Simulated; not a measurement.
## Run report: PdPt3S8, single-point calculation

- system: PdPt3S8 (12 atoms in the cell)
- method: DFT, LDA, plane waves, PAW, no spin polarisation

The structure was made by a generator, so it may or may not be a known phase. Figures and captions count atoms from 1; the log counts them from 0 in places.

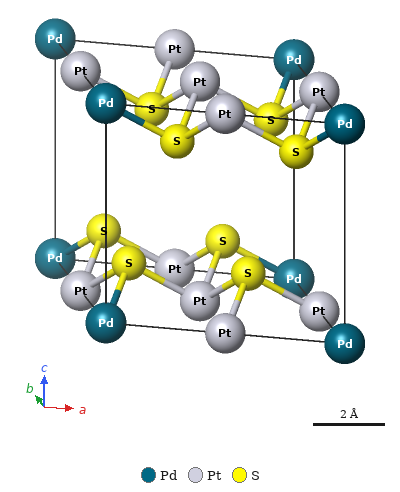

Figure 1. The structure (ball-and-stick view of the cell of the calculation, seen slightly off an axis). An atom can appear more than once, as a periodic image. Near neighbours in the periodic cell (some may lie outside the picture): Pd has 6 S at 2.41 Å; Pt has 6 S at 2.40 Å; S has 3 Pt at 2.40 Å; S has 1 Pd at 2.41 Å and 2 Pt at 2.40 Å.

## Key numbers

- outcome: converged
- space group (tolerance 0.01 Å): P-3m1 (164)
- electrons treated: 120
- free energy: −50539.6869 eV
- Fermi energy: 6.530 eV
- gap on the k-point mesh: 1.00 eV
- pressure: −5.49 GPa
- largest force (length of the vector): 0.613 eV/Å
- hardware: 1 thread of Arm Neoverse V2, 24 GiB of memory available, shared host
- wall time: 72 s
- peak memory: 1.1 GiB

## Remarks

Settings chosen away from the usual ones: scf.convergence.dr2_threshold set to 1e-09; basis.ecutwfc set to 700 eV (from 420); hamiltonian.xc set to lda (from pbe). Spin–orbit coupling is left out, which matters for Pt. The cell is under a tension of 5.5 GPa at this level, so it is not at its equilibrium volume.

## Input file
```yaml
crystal:
  lattice:
    - [7.1443837916, 0.0, 0.0]
    - [-3.5721918958, 6.1872178579, 0.0]
    - [0.0, 0.0, 6.4599378771]
  atoms:
    - { symbol: Pd, position: [0.0, 0.0, 0.0] }
    - { symbol: Pt, position: [0.0, 0.5, 0.0] }
    - { symbol: Pt, position: [0.5, 0.5, 0.0] }
    - { symbol: Pt, position: [0.5, 0.0, 0.0] }
    - { symbol: S, position: [0.3333333333, 0.6666666667, 0.809509559] }
    - { symbol: S, position: [0.3342442979, 0.167122149, 0.8095150566] }
    - { symbol: S, position: [0.832877851, 0.6657557021, 0.8095150566] }
    - { symbol: S, position: [0.832877851, 0.167122149, 0.8095150566] }
    - { symbol: S, position: [0.167122149, 0.832877851, 0.1904849434] }
    - { symbol: S, position: [0.167122149, 0.3342442979, 0.1904849434] }
    - { symbol: S, position: [0.6657557021, 0.832877851, 0.1904849434] }
    - { symbol: S, position: [0.6666666667, 0.3333333333, 0.190490441] }
basis:
  ecutwfc: "700 eV"
kpoints:
  mp_grid: { grid: [6, 6, 4] }
hamiltonian:
  xc: lda
scf:
  occupations: { method: gaussian, width: 0.02 }
  convergence: { dr2_threshold: 1.0e-09 }
output:
  forces: true
  eigenvalues: true
  stress: true
```

Launch command:
```bash
dft run input.yaml --threads 1 --pin off --max-ram 2560MiB --backend cpu --events-out ev --progress --plain --runs-dir out
```

## Log
```
Engine: dft, aarch64-unknown-linux-gnu
Pseudopotentials: kind: paw
Pseudopotential: Pd, paw, valence charge 18, recommended cutoff 420 eV (normal), Pd.paw
Pseudopotential: Pt, paw, valence charge 18, recommended cutoff 420 eV (normal), Pt.paw
Pseudopotential: S, paw, valence charge 6, recommended cutoff 420 eV (normal), S.paw
Functional definition: SPW92
  exchange = slater_x
  correlation = pw_c
Crystal: 12 atoms, lattice volume = 285.554 Å³
Basis set: ecut = 700 eV, 12039 PW (Γ)
Bands: 72, of which v1, the nominal top of the filled ones, is band 60 counted from 1 (59 counted from 0)
Symmetry: 12 space group operations
Space group: P-3m1 (ITA 164), of the structure as read, at distance tolerance 6.6e-5 Å
k-points: 24 of 144
Non-local potential: Pd, projectors of the file, l = 0: 2, l = 1: 2, l = 2: 2, l = 3: 1
Non-local potential: Pt, projectors of the file, l = 0: 3, l = 1: 2, l = 2: 2, l = 3: 1
Non-local potential: S, projectors of the file, l = 0: 2, l = 1: 2, l = 2: 2
PAW form: soft (Blöchl's): semilocal exchange-correlation on the pseudo side does not see the compensation charge
PAW frozen core: Pd, regenerated for the run's functional, and the local potential with it (the file was generated under x = pbe(κ = 0.804, μ = 0.2195149727645171), c = pbe(β = 0.06672455060314922))
PAW frozen core: Pt, regenerated for the run's functional, and the local potential with it (the file was generated under x = pbe(κ = 0.804, μ = 0.2195149727645171), c = pbe(β = 0.06672455060314922))
PAW frozen core: S, regenerated for the run's functional, and the local potential with it (the file was generated under x = pbe(κ = 0.804, μ = 0.2195149727645171), c = pbe(β = 0.06672455060314922))
PAW one-centre angular grid: Pd, 590 points (default); XC on 64 Gauss nodes
PAW one-centre angular grid: Pt, 590 points (default); XC on 64 Gauss nodes
PAW one-centre angular grid: S, 110 points (default); XC on 64 Gauss nodes
Initial density: superposition of atomic densities (neutral atoms: chi_scale 0, normalization atom), corrected by the library's trained network
Initial wavefunctions: pseudopotential atomic-orbital guess
Functional: x = slater, c = lda
SCF iter   1: F=—  HF=-50539.723123 eV  |F-HF|=—  |Δ(HF+E_count)|=         —  Δρ=7.38e-3  dr2=2.23e-1  ethr=1.77e-3  ⟨swp⟩=7.1  Hψ=7004  notcnv=0
preconditioner: auto → Resta (q_TF=auto, 2.361 Å⁻¹)  ε∞=7.3  [insulator: Δε(μ)=1.044 eV  Ē_g=8.221 eV  σ=0.020 eV  W_gap=1.00  n_scr=70 (ndim 8)  ℏωp=20.6 eV  f_vac=0.213  D(μ)=0.00/eV (n_scr^D=0)  ε∞_Penn≈7.3]
SCF iter   2: F=—  HF=-50539.694755 eV  |F-HF|=—  |Δ(HF+E_count)|=   2.84e-2  Δρ=4.05e-3  dr2=4.44e-2  ethr=1.86e-4  ⟨swp⟩=2.2  Hψ=2746  notcnv=0  defer=96
SCF iter   3: F=—  HF=-50539.688532 eV  |F-HF|=—  |Δ(HF+E_count)|=   6.22e-3  Δρ=2.01e-3  dr2=8.55e-3  ethr=3.70e-5  ⟨swp⟩=2.2  Hψ=2326  notcnv=0  defer=24
automatic band count: iteration 3 solves 69 bands in place of 72: the levels show a gap, and the empty bands left out lie too high to hold charge; the band table lists the bands solved (type scf.n_extra_bands for more)
SCF iter   4: F=—  HF=-50539.687293 eV  |F-HF|=—  |Δ(HF+E_count)|=   1.24e-3  Δρ=9.97e-4  dr2=3.58e-3  ethr=7.12e-6  ⟨swp⟩=2.0  Hψ=2453  notcnv=0  defer=24
SCF iter   5: F=—  HF=-50539.686778 eV  |F-HF|=—  |Δ(HF+E_count)|=   5.15e-4  Δρ=2.10e-4  dr2=2.16e-4  ethr=2.98e-6  ⟨swp⟩=2.2  Hψ=2372  notcnv=0  defer=24
SCF iter   6: F=—  HF=-50539.686811 eV  |F-HF|=—  |Δ(HF+E_count)|=   3.31e-5  Δρ=1.10e-4  dr2=5.52e-5  ethr=1.80e-7  ⟨swp⟩=2.0  Hψ=2375  notcnv=0  defer=24
SCF iter   7: F=—  HF=-50539.686806 eV  |F-HF|=—  |Δ(HF+E_count)|=   5.58e-6  Δρ=2.18e-5  dr2=4.08e-6  ethr=4.60e-8  ⟨swp⟩=2.2  Hψ=2562  notcnv=0  defer=24
SCF iter   8: F=—  HF=-50539.686949 eV  |F-HF|=—  |Δ(HF+E_count)|=   1.43e-4  Δρ=7.89e-6  dr2=4.20e-7  ethr=3.40e-9  ⟨swp⟩=2.0  Hψ=2438  notcnv=0  defer=24
SCF iter   9: F=—  HF=-50539.686949 eV  |F-HF|=—  |Δ(HF+E_count)|=   6.83e-8  Δρ=2.71e-6  dr2=3.66e-8  ethr=3.50e-10  ⟨swp⟩=2.0  Hψ=2445  notcnv=0  defer=24
SCF iter  10: F=—  HF=-50539.686949 eV  |F-HF|=—  |Δ(HF+E_count)|=   4.51e-9  Δρ=7.53e-7  dr2=4.25e-9  ethr=3.05e-11  ⟨swp⟩=2.0  Hψ=2576  notcnv=0  defer=24
SCF iter  11: F=-50539.686949 eV  HF=-50539.686949 eV  |F-HF|=1.67e-10  |Δ(HF+E_count)|=   1.41e-9  Δρ=2.52e-7  dr2=4.91e-10  ethr=1.00e-12  ⟨swp⟩=10.6  Hψ=6172  notcnv=0
SCF 1 converged in 11 iterations: F = -50539.686949 eV  dr2 = 4.91e-10
  greatest PAW one-centre occupation: 1.000 electrons in one spin orbital (limit 2), on the Pt atom at site 3 (counted from 0), in its partial waves of l = 0
```

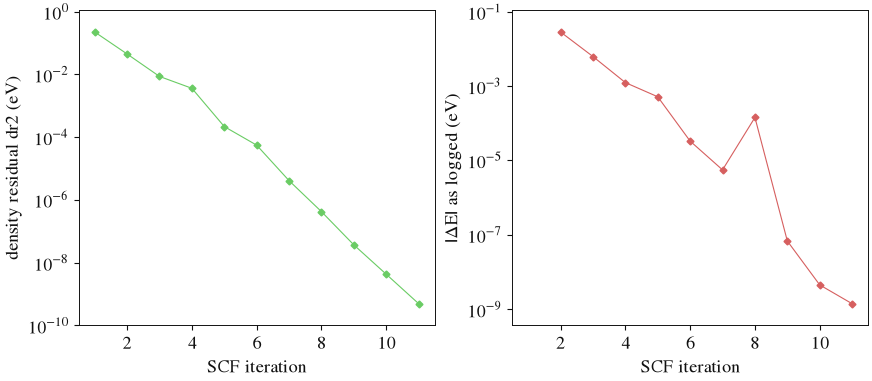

Figure 2. Convergence of the self-consistent field: density residual dr2 and size of the energy change against the SCF iteration. The residual falls at every step.

```
SCF converged after 11 iterations
Free energy (F): -50539.686949 eV
Harris-Foulkes:  -50539.686949 eV  (|F-HF|=1.67e-10)
Internal energy: -50539.686949 eV  (E = F + TS)
E sigma→0 (E₀):  -50539.686949 eV
Fermi energy:    6.530492 eV
--- Per-component energies (eV) ---
  E_band       = -1721.530139
  E_kinetic    = 3269.301358
  E_local      = -17584.841034  (includes V_loc(G=0)·N_el)
  E_nonlocal   = 1072.797505
  E_hartree    = 7295.242118
  E_xc         = -1712.952922
  E_vxc        = -1813.818653  (∫ρ·V_xc dr)
  E_paw        = -35701.782167  (= ΣΔE_a)
  E_vpaw       = -1255.453408  (= ΣTr[D̂ρ^β])
  E_aug_tail   = 0.000173  (compensation charges beyond the density's cutoff)
  E_ewald      = -7180.749904
  E_core_change = 3.297922  (= ΣΔE_core)
  E_smearing   = -0.000000  (= −TS)
  E_closure    = -0.000000  (closes the sum)
  Σ components = -50539.686949   (vs F -50539.686949, Δ=0.00e0)
--- Forces (eV/Å), atoms counted from 1 ---
  atom   1  Pd    -0.00000000     0.00000000     0.00000000
  atom   2  Pt     0.00000000     0.00000000     0.00000000
  atom   3  Pt     0.00000000     0.00000000    -0.00000000
  atom   4  Pt    -0.00000000     0.00000000     0.00000000
  atom   5  S      0.00000000     0.00000000     0.60957309
  atom   6  S      0.00410236     0.00236850     0.61317185
  atom   7  S      0.00000000    -0.00473700     0.61317185
  atom   8  S     -0.00410236     0.00236850     0.61317185
  atom   9  S      0.00410236    -0.00236850    -0.61317185
  atom  10  S     -0.00000000     0.00473700    -0.61317185
  atom  11  S     -0.00410236    -0.00236850    -0.61317185
  atom  12  S     -0.00000000    -0.00000000    -0.60957309
  max |Σ_I F_I| component: 4.44e-16 eV/Å
--- Stress (GPa, compression-positive) ---
       -6.106290       0.000000      -0.000000
        0.000000      -6.106290      -0.000000
        0.000000      -0.000000      -4.249005
  P = ⅓ Tr σ = -5.4872 GPa (-54.872 kbar)
--- Band table (eV; the first three rows and the last of 24) ---
  k-point 0: bands = ["-92.8114", "-92.8111", "-92.8111", "-78.9129", "-46.9557", "-46.9497", "-46.9497", "-46.9410", "-46.9378", "-46.9378", "-46.8305", "-46.8286", "-46.8286", "-44.7042", "-44.7042", "-44.5964", "-8.0080", "-6.4239", "-6.3723", "-6.3723", "-6.1419", "-6.0589", "-6.0589", "-5.7910", "-0.4114", "-0.4114", "-0.1448", "0.3738", "0.3738", "0.6471", "0.8520", "1.0281", "1.0281", "1.8406", "1.8406", "1.9702", "2.1506", "2.1506", "2.2097", "2.9655", "2.9655", "3.5610", "3.5610", "3.6100", "3.6489", "3.6902", "3.6902", "3.8728", "3.8966", "3.8966", "4.0843", "4.0843", "4.3431", "4.3524", "4.3524", "4.3676", "4.9634", "5.5949", "5.6466", "5.6466", "8.0662", "8.0662", "8.4512", "8.7010", "8.7010", "8.8756", "8.9349", "8.9349", "11.0062"]
  k-point 1: bands = ["-92.8114", "-92.8111", "-92.8111", "-78.9129", "-46.9557", "-46.9497", "-46.9497", "-46.9410", "-46.9378", "-46.9378", "-46.8305", "-46.8286", "-46.8286", "-44.7042", "-44.7042", "-44.5964", "-7.9952", "-6.4287", "-6.3767", "-6.3767", "-6.1350", "-6.0518", "-6.0518", "-5.8238", "-0.4227", "-0.4227", "-0.1559", "0.3743", "0.3743", "0.7578", "0.8490", "1.0249", "1.0249", "1.8487", "1.8487", "1.9799", "2.0958", "2.0958", "2.1591", "2.9651", "2.9651", "3.5607", "3.5607", "3.5945", "3.6486", "3.6729", "3.6729", "3.8862", "3.9100", "3.9100", "4.0448", "4.0448", "4.3043", "4.5223", "4.5223", "4.5323", "4.9119", "5.3936", "5.6399", "5.6399", "8.1029", "8.1029", "8.5276", "8.6956", "8.6956", "8.8319", "8.9555", "8.9555", "11.0884"]
  k-point 2: bands = ["-92.8114", "-92.8111", "-92.8111", "-78.9129", "-46.9557", "-46.9497", "-46.9497", "-46.9410", "-46.9378", "-46.9378", "-46.8305", "-46.8286", "-46.8286", "-44.7042", "-44.7042", "-44.5964", "-7.9822", "-6.4333", "-6.3810", "-6.3810", "-6.1283", "-6.0448", "-6.0448", "-5.8565", "-0.4340", "-0.4340", "-0.1674", "0.3747", "0.3747", "0.8460", "0.8761", "1.0218", "1.0218", "1.8708", "1.8708", "2.0120", "2.0286", "2.0286", "2.0875", "2.9647", "2.9647", "3.5604", "3.5604", "3.5827", "3.6483", "3.6591", "3.6591", "3.8997", "3.9236", "3.9236", "4.0273", "4.0273", "4.3037", "4.6613", "4.6708", "4.6708", "4.8099", "5.2466", "5.6332", "5.6332", "8.1200", "8.1200", "8.5881", "8.6878", "8.6878", "8.7889", "8.9777", "8.9777", "11.0787"]
  k-point 23: bands = ["-92.8113", "-92.8113", "-92.8111", "-78.9129", "-46.9490", "-46.9490", "-46.9474", "-46.9431", "-46.9431", "-46.9401", "-46.8296", "-46.8296", "-46.8286", "-44.7043", "-44.7043", "-44.5964", "-7.1625", "-7.1625", "-6.9363", "-6.1481", "-6.1481", "-6.0268", "-5.9837", "-5.9837", "0.5397", "0.5797", "0.5907", "0.5907", "0.7296", "0.7338", "0.7338", "0.8386", "0.8386", "1.3702", "1.3702", "1.6225", "2.0845", "2.0845", "2.1403", "2.2034", "2.2034", "2.2674", "2.4384", "2.4384", "3.3434", "3.5916", "3.7017", "3.7017", "4.0073", "4.9463", "4.9463", "5.1028", "5.1078", "5.1078", "5.2481", "5.4534", "5.4534", "5.6745", "5.6745", "5.7365", "7.3332", "7.3332", "7.8306", "7.8883", "7.8883", "7.9497", "8.0720", "8.0720", "12.6685"]
```

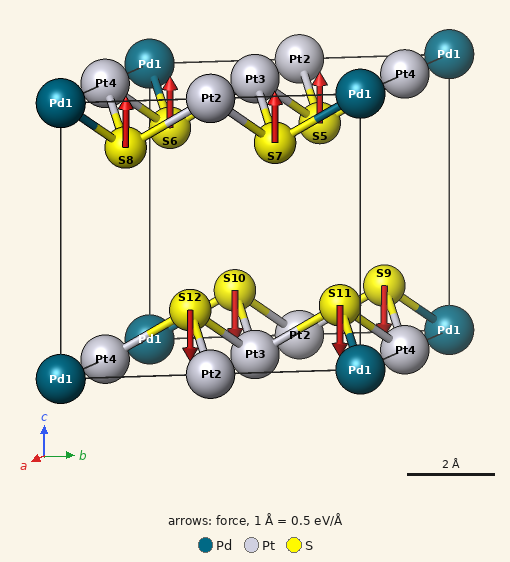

Figure 3. Forces on the atoms as red arrows (ball-and-stick view of the cell of the calculation, seen slightly off an axis; atoms are numbered from 1 in the order of the input). The largest act on all 8 S atoms (0.61 eV/Å). The geometry is not a stationary point of this energy.
